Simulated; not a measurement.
# Migration path: V_O in AlBO₃

An O vacancy in AlBO₃ (R3̄c), in a supercell of 80 atoms. A path for an O atom between two relaxed sites was found by the nudged elastic band method with five images, the highest of which climbs to the saddle (PBEsol). Points are images; the line only guides the eye.

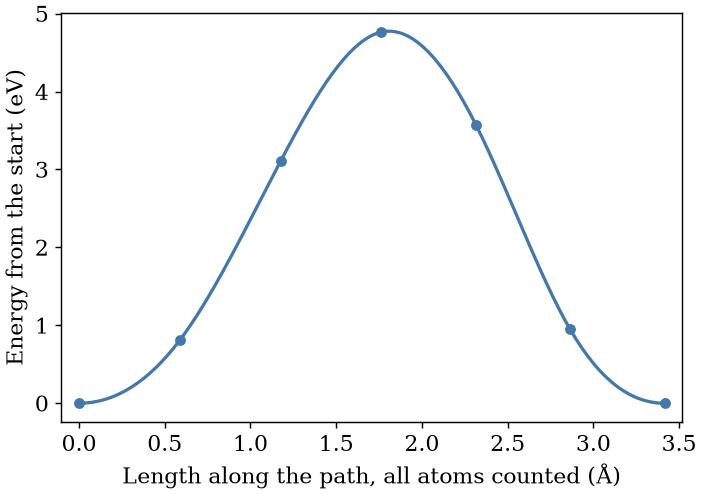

The barrier is 4.76 eV, the same both ways to within 0.01 eV. At the highest image the moving O atom is 1.67 Å from its nearest neighbour, a B atom, against 1.38 Å at the start. With an assumed attempt frequency of 10¹³ per second, that means practically no hops at 800 K. Whether AlBO₃ takes this structure at room conditions isn't tested here.

Unless a measurement is named, the values are calculated.

Run time: 18 min on 4 threads of Arm Neoverse V2, shared host (nudged elastic band, PBEsol, Al16B16O47, 79 atoms, k-mesh 1×1×1, cutoff 420 eV).
